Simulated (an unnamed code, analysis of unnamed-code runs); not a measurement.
# ScOF (P2_1/c): V_F, q = 0, part 2 of 2

Aim: the structure, spin and electronic states of V_F in ScOF (P2_1/c) with charge 0. The model is a cell of 144 host atoms with 1 F taken out.

unnamed code; plane-wave PAW DFT, PBEsol; relaxation and single points of a defect supercell.

So far: The starting structure; Relaxation, PBEsol.

## 2. Relaxation, PBEsol (continued)

Level of this step: plane-wave PAW DFT, PBEsol; relaxation of all atoms of a defect supercell (unnamed code).

Relaxation path:

```tsv
step	energy less that of the first step (eV)	largest force component (eV/Å)
1	0.0000	2.4276
2	-4.7139	0.8470
3	-6.0031	0.1097
4	-6.0142	0.0292
5	-6.0147	0.0074
```

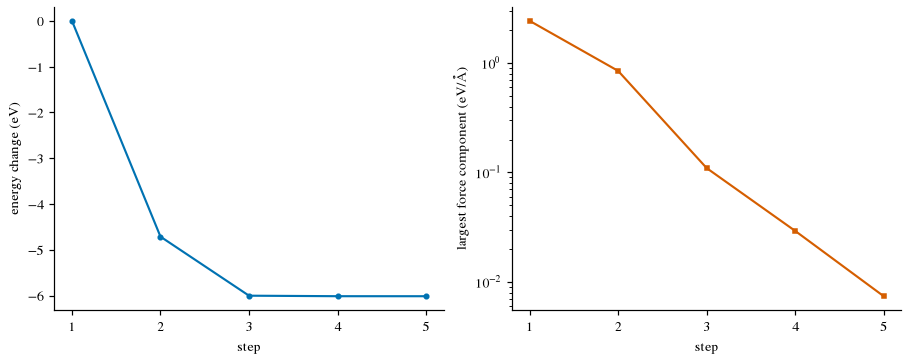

Energy and largest force along the relaxation.

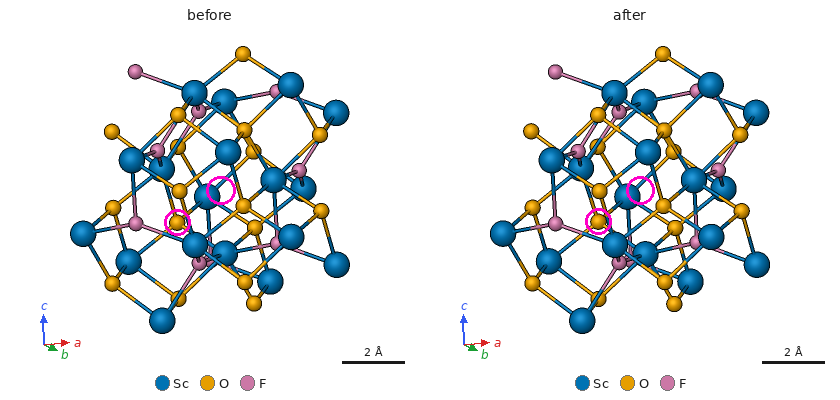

Before and after: the atoms that start within 5 Å of the centre. O87, which moves most, is ringed if it is among them. A ring with no atom in it marks the empty centre.

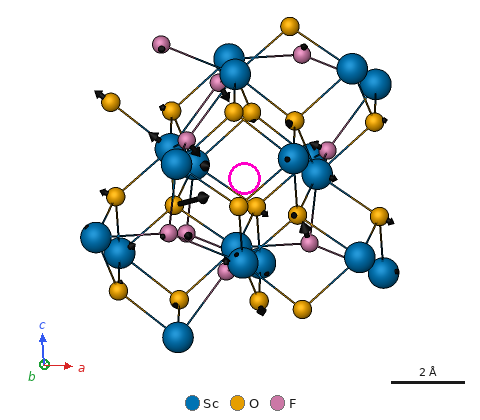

Displacements in the relaxation from the typed sites near the centre, exaggerated, the mean shift taken out; the longest in the cell stands for 0.10 Å. A ring marks the centre wherever it is empty.

The atoms that moved most (Å, from the sites as typed, ahead of the random displacement, the mean shift of all atoms taken out):

```tsv
atom	dx	dy	dz	length
O87	0.094	-0.002	0.021	0.096
F103	0.004	-0.021	0.032	0.038
Sc10	-0.013	-0.024	0.017	0.032
Sc73	0.013	0.017	-0.023	0.031
F27	0.007	0.021	-0.021	0.031
F70	0.007	0.015	-0.025	0.030
Sc78	0.028	-0.002	-0.001	0.028
F100	-0.010	-0.024	0.009	0.027
```

The largest force component ends at 0.0074 eV/Å, within the tolerance of 0.01 eV/Å. The energy fell by 6.01 eV, counted from the randomly displaced start.

The atoms nearest to the centre after the run:

```tsv
atom	distance (Å)
Sc8	2.138
Sc10	2.215
Sc73	2.276
O87	2.450
F103	2.531
F70	2.696
F34	2.706
F27	2.734
F100	2.742
```

## 3. Levels and charges at this geometry

This run also reports how far each state near the gap is spread, and the spin density at the nuclei.

Input file q0_M1.point/input.yaml:

```yaml
crystal:
  checkpoint: "../q0_M1.relax_smeared.run"
  host: checkpoint
basis:
  ecutwfc: 420
  xc_grid: 2
hamiltonian:
  xc: pbesol
kpoints:
  mp_grid: { grid: [1, 1, 1] }
magnetization:
  spin_polarized: true
  initial_magnetization: 1
  spin_locking: { lock_magnetization: hard }
scf:
  occupations: { method: fermi_dirac, width: 0.01 }
  max_iter: 80
output:
  forces: true
  eigenvalues: true
  charged_corrections:
    epsilon: [[3.33, 0.0, -0.09], [0.0, 4.06, 0.0], [-0.09, 0.0, 3.96]]
    static_epsilon: [[9.23, 0.0, -0.78], [0.0, 15.47, 0.0], [-0.78, 0.0, 14.34]]
    defect_position: [0.423332, 0.451965, 0.32953]
  eigenstates: { localisation: true }
  populations: true
  efg: {}
  band_densities: [{ bands: [v1, v1] }, { bands: [c1, c1] }]
  write_density: true
  write_potential: true
  volumetric_format: npy
checkpoint:
  read: "../q0_M1.relax_smeared.run"
  write: "../q0_M1.point.run"
  compress: false
  write_wavefunctions: false
  write_every: 100000
```

Run with:

```
$ dft run input.yaml --threads 4 --pin off --max-ram 15073MiB --backend cpu --events-out ev --progress --plain --runs-dir out
```

Numbers of over 12 decimals in the logs are rounded to 6 here.

The log of the run:

```text
[...]
crystal.checkpoint: the structure is that of <dir>, a `relax` run, at its step 5: its result, under pbesol at a charge of 0 e; 143 atoms read, 0 with a starting moment; crystal.structure_sha256 for this input is
[...]
Crystal: 143 atoms, lattice volume = 1627.194 Å³
Basis set: ecut = 420 eV, 31801 PW (Γ), exchange–correlation on 160×200×144 points (8 copies of the dense FFT grid, shifted against one another)
Bands: 716, of which v1, the nominal top of the filled ones, is band 573 counted from 1 (572 counted from 0)
Symmetry: 1 space group operations
[...]
k-points: 1
[...]
Stability of the state it starts from, as read at its close in the collinear treatment: not read negative (Ritz values of 1 − χ₀K, real part plus size of imaginary part, from 1.1 to 1.6, by its mixing steps under no symmetry); [...]
Starting moments: Σ|m| = 1 μB on 143 of 143 sites; this step starts from the density that it was given
[...]
SCF iter   1: F=—  HF=-166176.628317 eV  |F-HF|=—  |Δ(HF+E_count)|=         —  Δρ=8.49e-7 (↑8.44e-7 ↓8.49e-7)  dr2=4.25e-8  dr2_m=5.33e-11  M=1.000 μB ∫|m|=1.032 μB  β_m=0.30  ethr=1.18e-11  ⟨swp⟩=5.5  Hψ=3601  notcnv=0
[...]
spin=Collinear: Resta preconditioning applied to the charge; magnetization (m = ρ↑ − ρ↓) channel mixes plain (no charge-response kernel on spin).
SCF iter   2: F=-166176.628317 eV  HF=-166176.628317 eV  |F-HF|=6.02e-9  |Δ(HF+E_count)|=  1.16e-10  Δρ=4.64e-7 (↑4.61e-7 ↓4.64e-7)  dr2=1.79e-8  dr2_m=2.51e-11  M=1.000 μB ∫|m|=1.032 μB  ethr=3.72e-12  ⟨swp⟩=8.5  Hψ=6458  notcnv=0
SCF 1 converged in 2 iterations: F = -166176.628317 eV  dr2 = 1.79e-8
[...]
SCF converged after 2 iterations
[...]
Magnetization: 1.0000 μB (573.0000 up, 572.0000 down)
Absolute magnetization: 1.0339 μB (∫|ρ↑−ρ↓|, with the PAW one-centre terms)
[...]
Per-site moments (μB) at R_I (Å): [(3.654192911938254e-5, 0.850429), (3.3050216968054564e-6, 0.849711), (0.000855929, 0.849833), [... 140 left out ...]
Free energy (F): -166176.628317 eV
[...]
Internal energy: -166176.628317 eV  (E = F + TS)
E sigma→0 (E₀):  -166176.628317 eV
Fermi energy:    11.406018 (↑ 11.425446, ↓ 9.629641) eV
[...]
--- Forces (eV/Å), atoms counted from 1 ---
  atom   1  Sc    -0.00196895     0.00123234     0.00164525
  atom   2  Sc     0.00344073    -0.00050122     0.00212758
  [... 5 atoms left out ...]
  atom   8  Sc    -0.00741444     0.00045103    -0.00136793
  [... 1 atom left out ...]
  atom  10  Sc    -0.00001657     0.00627988    -0.00146732
  [... 9 atoms left out ...]
  atom  20  O      0.00190093    -0.00177091     0.00165068
  [... 6 atoms left out ...]
  atom  27  F      0.00191089    -0.00141239    -0.00047662
  [... 6 atoms left out ...]
  atom  34  F      0.00041965    -0.00235231    -0.00234976
  [... 35 atoms left out ...]
  atom  70  F      0.00100516    -0.00142499     0.00252193
  [... 2 atoms left out ...]
  atom  73  Sc     0.00005814     0.00049373     0.00535462
  [... 13 atoms left out ...]
  atom  87  O     -0.00486369    -0.00318070    -0.00281219
  [... 12 atoms left out ...]
  atom 100  F      0.00209901     0.00030529     0.00090885
  [... 2 atoms left out ...]
  atom 103  F      0.00203243     0.00093391    -0.00049778
  [... 40 atoms left out ...]
  max |Σ_I F_I| component: 5.72e-5 eV/Å
--- PAW observables at the nuclei: V_zz in 10²¹ V/m², potentials from the cell's mean, atoms counted from 1 ---
  [... 14 lines on atoms farther from the defect left out ...]
  atom   8  Sc V_zz =    +3.410753   η = 0.2169   by run symmetry: allowed
            electrostatic potential = -2369.012775 V   contact ρ = 48427.260211 e/Å³   contact ρ_s (e/Å³): all electrons +0.759669, valence +0.899648
  [... 2 lines on atoms farther from the defect left out ...]
  atom  10  Sc V_zz =    +3.381987   η = 0.3987   by run symmetry: allowed
[...]
atom  20  O  V_zz =    +0.691927   η = 0.1661   by run symmetry: allowed
[...]
atom  27  F  V_zz =    +3.770532   η = 0.9402   by run symmetry: allowed
[...]
atom  34  F  V_zz =    -4.009048   η = 0.8193   by run symmetry: allowed
[...]
atom  70  F  V_zz =    -3.831584   η = 0.8966   by run symmetry: allowed
[...]
atom  73  Sc V_zz =    -2.645409   η = 0.7284   by run symmetry: allowed
[...]
atom  87  O  V_zz =    -0.933448   η = 0.3445   by run symmetry: allowed
[...]
atom 100  F  V_zz =    -3.806228   η = 0.9625   by run symmetry: allowed
[...]
atom 103  F  V_zz =    -4.320352   η = 0.7946   by run symmetry: allowed
[...]
--- Band table (eV) ---
[...]
--- Löwdin populations: 143 sites ---
  site symbol       q [e]    m [muB]
     0     Sc      9.7807     0.0003
     1     Sc      9.7801     0.0000
  [... 5 atoms left out ...]
     7     Sc      9.9133     0.3046
  [... 1 atom left out ...]
     9     Sc      9.8943     0.2420
  [... 9 atoms left out ...]
    19      O      6.6768    -0.0025
  [... 6 atoms left out ...]
    26      F      7.4784     0.0033
  [... 6 atoms left out ...]
    33      F      7.4774     0.0034
  [... 35 atoms left out ...]
    69      F      7.4773     0.0060
  [... 2 atoms left out ...]
    72     Sc      9.8897     0.2290
  [... 13 atoms left out ...]
    86      O      6.6759     0.0014
  [... 12 atoms left out ...]
    99      F      7.4781     0.0029
  [... 2 atoms left out ...]
   102      F      7.4720     0.0028
  [... 40 atoms left out ...]
  spilling = 0.002897 (of n_electrons = 1145.000000)
--- Band densities, each state counted as filled ---
  window                                       electrons  max residual (eV)  cut levels
  bands: [v1, v1]                    1.000000 + 1.000000             5.0e-5           0
  bands: [c1, c1]                    1.000000 + 1.000000             9.4e-6           0
```

Elapsed: 1.8 min, on 4 threads of Arm Neoverse V1, shared host; peak memory 5.1 GiB; 6.9 min of CPU time.

States next to the filling edge at the first k-point, on the run's own zero (eigenstates.tsv). The participation number counts the atoms that a state is spread over, of 143; bands count from 0.

```tsv
spin	band	energy (eV)	occupation	participation	largest share on	share
down	566	7.326	1.00	43.2	O86	0.05
down	567	7.327	1.00	31.0	O131	0.08
down	568	7.336	1.00	26.4	O125	0.07
down	569	7.338	1.00	26.7	O21	0.06
down	570	7.344	1.00	26.2	O123	0.09
down	571	7.346	1.00	22.5	O55	0.08
down	572	11.902	0.00	14.7	Sc8	0.15
down	573	11.946	0.00	80.4	Sc75	0.02
down	574	12.043	0.00	50.8	Sc81	0.04
down	575	12.053	0.00	49.9	Sc46	0.05
down	576	12.062	0.00	48.9	Sc43	0.05
up	567	7.325	1.00	34.6	O122	0.07
up	568	7.335	1.00	26.4	O125	0.06
up	569	7.337	1.00	26.6	O21	0.07
up	570	7.342	1.00	27.2	O123	0.08
up	571	7.345	1.00	22.9	O55	0.08
up	572	10.910	1.00	7.5	Sc8	0.24
up	573	11.941	0.00	81.3	Sc9	0.02
up	574	12.028	0.00	42.4	Sc10	0.09
up	575	12.039	0.00	49.0	Sc11	0.05
up	576	12.050	0.00	41.9	Sc38	0.05
up	577	12.060	0.00	62.8	Sc72	0.04
```

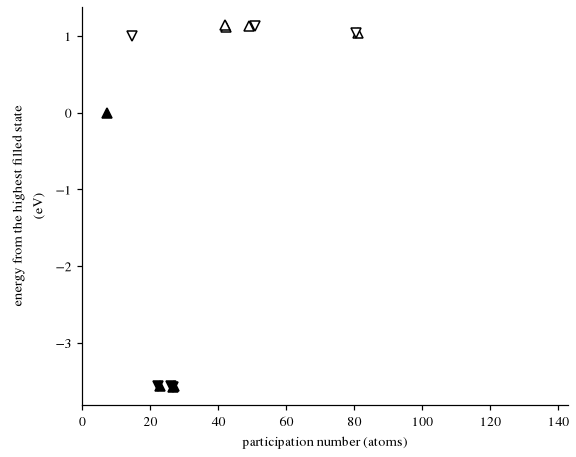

States next to the filling edge at the first k-point: energy against spread. Filled marks are occupied, open marks empty; triangles up and down are the spins.

Under PBEsol at the zone centre alone, the highest filled state is spin up, spread over 7 of 143 atoms, and the lowest empty one, 0.99 eV above it, is spin down, spread over 15 of 143 atoms.

Valence electrons by atom (Löwdin), nearest atoms first, with the excess over far atoms of the same element, which can also hold differences between inequivalent host sites (the log counts sites from 0):

```tsv
atom	distance from the centre (Å)	electrons	excess
Sc8	2.14	9.913	0.133
Sc10	2.22	9.894	0.114
Sc73	2.28	9.890	0.109
O87	2.45	6.676	0.002
F103	2.53	7.472	-0.006
F70	2.70	7.477	-0.001
F34	2.71	7.477	-0.001
F27	2.73	7.478	0.000
```

The largest moments in the atoms' spheres: Sc8 0.09, Sc73 0.07, Sc10 0.07, F70 0.01, O87 0.01, F103 0.01 μB.

Contact couplings A = (2/3) μ0 ge μB gN μN ρs / (2S h), for each element's most abundant magnetic isotope:

```tsv
atom	isotope	distance from the centre (Å)	contact spin density (e/Å³)	A (MHz)
Sc8	45Sc	2.14	0.760	122.4
F70	19F	2.70	0.134	83.4
F34	19F	2.71	0.131	81.4
Sc10	45Sc	2.22	0.471	75.9
F100	19F	2.74	0.0913	56.9
F27	19F	2.73	0.0782	48.7
Sc73	45Sc	2.28	0.281	45.3
F103	19F	2.53	0.0717	44.7
Sc4	45Sc	4.08	0.0465	7.5
F30	19F	3.84	0.0108	6.8
```

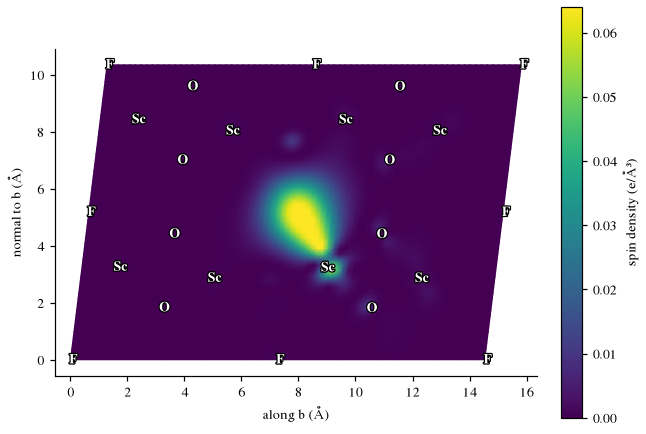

Spin density in the bc plane at fractional x = 0.423, through the centre, with atoms of Sc and O and F within 0.45 Å of it.

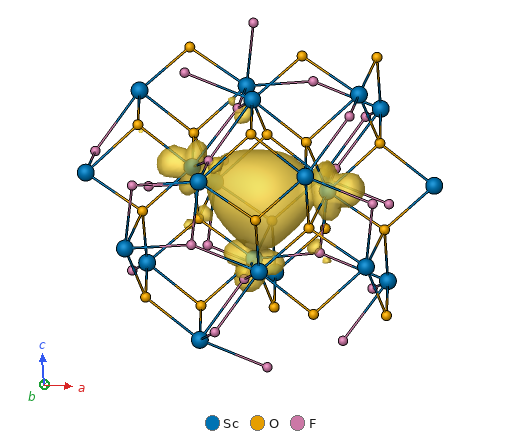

Surface of spin density = 0.015 e/Å³, which holds about 70 % of the integral of its size. Atoms within 5.5 Å of the centre are drawn.

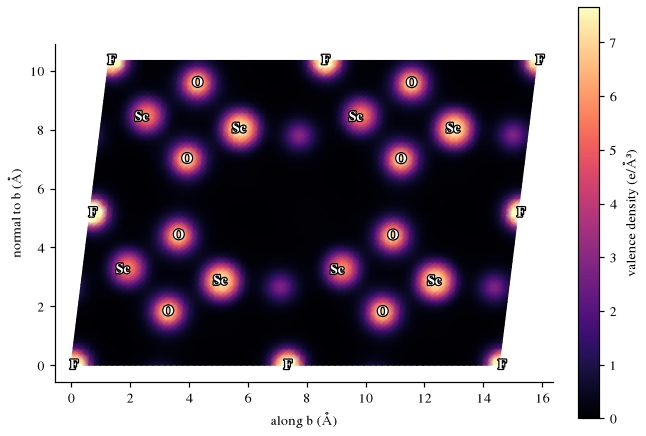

Valence density in the bc plane at fractional x = 0.423, through the centre, with atoms of Sc and O and F within 0.45 Å of it. It is the smooth field of the valence electrons, not physical close to the nuclei.

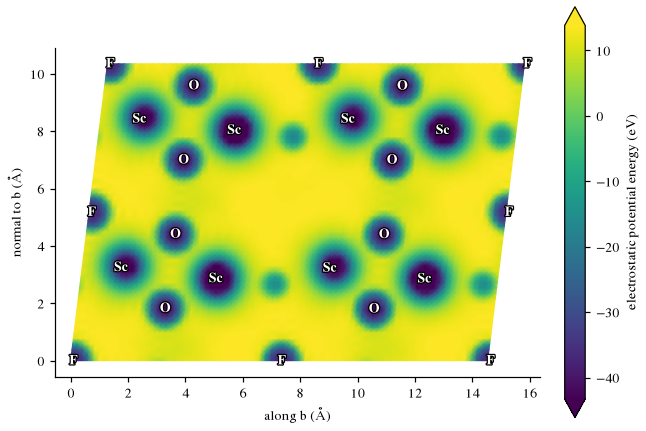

Electrostatic potential energy in the bc plane at fractional x = 0.423, through the centre, with atoms of Sc and O and F within 0.45 Å of it. With pseudopotentials it is smooth inside the atoms' cores, unlike the true potential.

From the caveats of place-levels on the PBEsol run of this state at the zone centre alone, each cut to its opening words:

- charge 0 (1 μB): its only k-point is the zone centre, where a defect's energies can be off by tenths of an eV or more
- charge 0 (1 μB): flagged: stability check not made

## 4. What came out

```json
{
 "charge": "0",
 "total moment": "1.00 μB, locked in the input",
 "energy gained in the first finished relaxation of this state as set up": "6.01 eV, from the randomly displaced start",
 "largest displacement from the ideal sites": "0.10 Å",
 "atoms nearest to the centre": "Sc 2.14, Sc 2.22, Sc 2.28, O 2.45, F 2.53, F 2.70, F 2.71, F 2.73, F 2.74 Å",
 "highest filled state at the first k-point": "spin up, spread over 7 of 143 atoms",
 "lowest empty state at the first k-point": "0.99 eV above it, spin down, spread over 15 of 143 atoms",
 "largest contact hyperfine coupling": "122 MHz (45Sc, Sc8)"
}
```

**Reading.** At charge 0 the cell relaxes by 6.01 eV from its start (a figure that depends in part on that start) in its first finished relaxation; after the last one (PBEsol) atoms stand up to 0.10 Å from the ideal sites; at the first k-point the highest filled state is spread over 7 of 143 atoms and the lowest empty one lies 0.99 eV above it. place-levels (PBEsol) holds charge 0 at 1 μB. The energy fell by 6.015 eV from the randomly displaced start; against the sites as typed, O87 ends farthest off, by 0.10 Å, once the mean shift is taken out. What this leaves open: sampling at the zone centre alone can move energies of charged and open-shell states by tenths of an eV or more in cells of this size; PBEsol makes the gap too small and tends to spread out bound carriers.

[Logs are printed without paths, hosts, clocks, repeated set-up lines and the standing remarks that a program may print on its own settings, such as how far it seeks lower states.]

[Hosts, paths, dates, database ids (printed as entryN), source tags and the programs' standing remarks are cut or masked in the printed files.]

[A defect's name tells the site on which it was built; relaxed atoms can leave that site.]

[For some hosts the program warned that the k-mesh of the response run may be too coarse for force constants and the static dielectric constant; such warnings are not shown here.]
